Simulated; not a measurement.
# KCl: electron bands

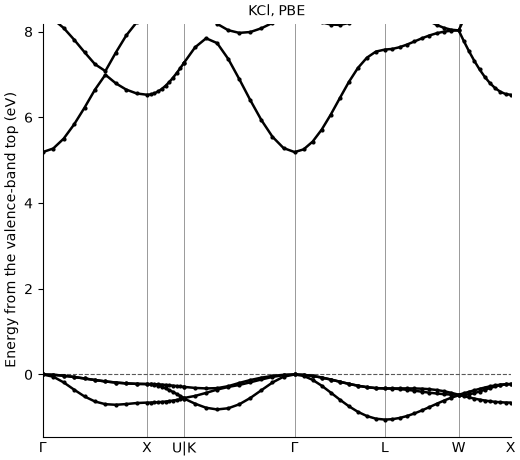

Sylvite (KCl), cubic, space group Fm3̄m (No. 225); a = 6.293 Å. The bands below were taken from a PBE calculation by the program (a plane-wave cutoff of 420 eV and 6 × 6 × 6 k-points). Dots are the computed points. Zero is the top of the valence band.

Both band edges lie at Γ on this path. The gap is 5.19 eV and direct on this path, to within 0.01 eV. The top valence bands (3 of them) reach down to −1.1 eV. Gaps from PBE tend to fall short of measured ones, often by a third or more.

| point | highest filled (eV) | lowest empty (eV) | difference (eV) |
| --- | --- | --- | --- |
| Γ | 0.00 | 5.19 | 5.19 |
| X | −0.22 | 6.53 | 6.75 |
| U | −0.29 | 7.27 | 7.56 |
| K | −0.29 | 7.27 | 7.56 |
| L | −0.33 | 7.58 | 7.91 |
| W | −0.47 | 8.03 | 8.50 |

Measured cost: 4.2 s on 1 × NVIDIA H100 80GB HBM3 (shared by up to 6 runs) with 3 threads of AMD EPYC 7R13 (Zen 3), shared host (SCF and bands, PBE, KCl, 2 atoms, k-mesh 6×6×6, cutoff 420 eV).
